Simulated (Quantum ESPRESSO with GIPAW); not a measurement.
# 17O assignment in Ba3V2O8 (Gurimite)

The values are calculated: DFT, PBEsol, plane-wave PAW (pslibrary 1.0.0 recipes), scalar-relativistic, GIPAW shieldings (Quantum ESPRESSO with GIPAW, a patched development version). Shieldings are without the macroscopic shape term, which is common to all sites.

```
CELL_PARAMETERS angstrom
2.88118 1.66345 7.09580
-2.88118 1.66345 7.09580
0.00000 -3.32690 7.09580
ATOMIC_POSITIONS crystal
Ba 0.20522 0.20522 0.20522
Ba 0.79478 0.79478 0.79478
Ba 0.00000 0.00000 0.00000
V 0.40739 0.40739 0.40739
V 0.59261 0.59261 0.59261
O 0.27232 0.27232 0.75951
O 0.27232 0.75951 0.27232
O 0.75951 0.27232 0.27232
O 0.72768 0.24049 0.72768
O 0.72768 0.72768 0.24049
O 0.24049 0.72768 0.72768
O 0.32731 0.32731 0.32731
O 0.67269 0.67269 0.67269
```

The cell is an entry of the Crystallography Open Database. The coordinates shown are those after relaxation (atoms relaxed).

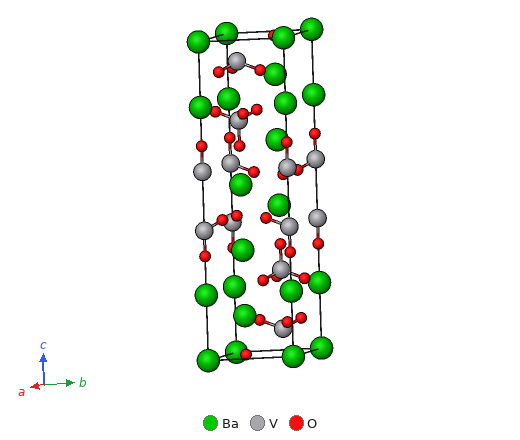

The structure (barium green, vanadium grey, oxygen red). Some periodic images of atoms are drawn too.

The O sites:

| site | atom no. | atoms in cell | site symmetry | surroundings | bonds (Å) |
| --- | --- | --- | --- | --- | --- |
| O(1) | 6 | 6 | m | non-bridging on V; 5 neighbours | 1.72 to 2.94 |
| O(2) | 12 | 2 | 3m | non-bridging on V; 5 neighbours | 1.70 to 3.33 |

The lines, in order of position:

| line | σ_iso (ppm) | relative area | span (ppm) | skew |
| --- | --- | --- | --- | --- |
| A | -361.0 | 3 | 515.7 | 0.71 |
| B | -404.7 | 1 | 604.1 | 1.00 |

Assign each line to a crystallographic site.

By the calculation: A is O(1) (non-bridging on V; 5 neighbours); B is O(2) (non-bridging on V; 5 neighbours). The areas settle A and B, whose multiplicities are unique. O(2) lies on an axis of order three or more, which demands an axial or isotropic tensor.

Wall times in the study that this comes from, which may hold more runs than are used here (PBEsol, Ba3V2O8, 13 atoms), all on 4 MPI ranks of Arm Neoverse V1, shared host:

| program | run | k-mesh | cutoff | wall time |
| --- | --- | --- | --- | --- |
| Quantum ESPRESSO's pw.x | SCF | 3×3×3 | 55 Ry | 3.4 min |
| Quantum ESPRESSO's pw.x | relaxation of atoms | 3×3×3 | 50 Ry | 11 min |
| Quantum ESPRESSO's pw.x | SCF | 4×4×4 | 55 Ry | 8.9 min |
| Quantum ESPRESSO's gipaw.x | NMR shieldings | 4×4×4 | 55 Ry | 58 min |

Each time is that of one step. Some steps read the files of earlier runs, which need not all be listed here.

[Banner, clock, file and message-heading lines were taken out of the pw.x and gipaw.x logs.]

[Logs are printed without paths, hosts, clocks, repeated set-up lines and the standing remarks that a program may print on its own settings, such as how far it seeks lower states.]

[Hosts, paths, dates, database ids (printed as entryN), source tags and the programs' standing remarks are cut or masked in the printed files.]

[This study's Quantum ESPRESSO runs used a patched development version (8.0dev).]
